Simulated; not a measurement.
System: KMgH3 (Pm-3m), space group Pm-3m.

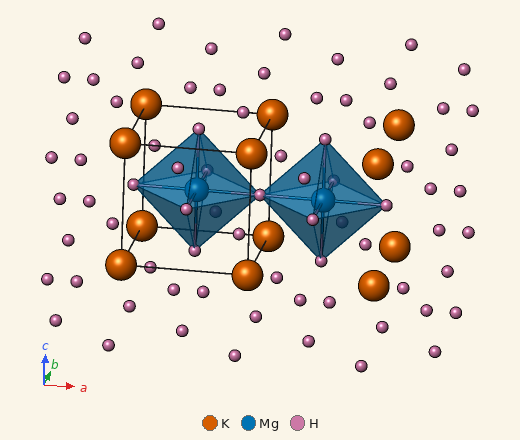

The structure (potassium orange, magnesium blue, hydrogen pink). 2×1×1 cells are drawn. Some periodic images of atoms are drawn too.

The structure is cubic, space group Pm-3m (No. 221). The conventional cell has a = 3.914 Å, b = 3.914 Å, c = 3.914 Å, α = 90.00°, β = 90.00°, γ = 90.00°. K has 12 H at 2.77 Å nearest. Nearest to Mg lie 6 H at 1.96 Å. Nearest to H lie 2 Mg at 1.96 Å and 4 K at 2.77 Å and 8 H at 2.77 Å. Farther neighbours are not listed.

```
K Mg H
1.0
     3.91420    0.00000    0.00000
     0.00000    3.91420    0.00000
     0.00000    0.00000    3.91420
K Mg H
1 1 3
Direct
  0.00000 0.00000 0.00000
  0.50000 0.50000 0.50000
  0.00000 0.50000 0.50000
  0.50000 0.00000 0.50000
  0.50000 0.50000 0.00000
```

Computed with an electronic-structure code: DFT LDA, scalar-relativistic, plane waves, PseudoDojo norm-conserving pseudopotentials. Run with cutoff 1142.88 eV, 8×8×8 k-mesh, fixed occupations.

Question: What does the calculation give for the static dielectric tensor (ions relaxed, fixed cell)?

Cubic symmetry reduces a second-rank tensor to one number. Polar modes add to the electronic screening, so the static value lies above ε∞ (3.81 on average), here by 5.19. The static dielectric tensor (ions relaxed, fixed cell) is isotropic, 9.00.

Static dielectric tensor (ions relaxed, fixed cell):

```
9.00 0.00 0.00
0.00 9.00 0.00
0.00 0.00 9.00
```

Run time: 7.4 min on 4 threads of Arm Neoverse N1, shared host (DFPT phonons and Raman tensors, LDA, KMgH3, 5 atoms, k-mesh 8×8×8, cutoff 1142.9 eV).

[Logs are printed without paths, hosts, clocks, repeated set-up lines and the standing remarks that a program may print on its own settings, such as how far it seeks lower states.]

[Hosts, paths, dates, database ids (printed as entryN), source tags and the programs' standing remarks are cut or masked in the printed files.]
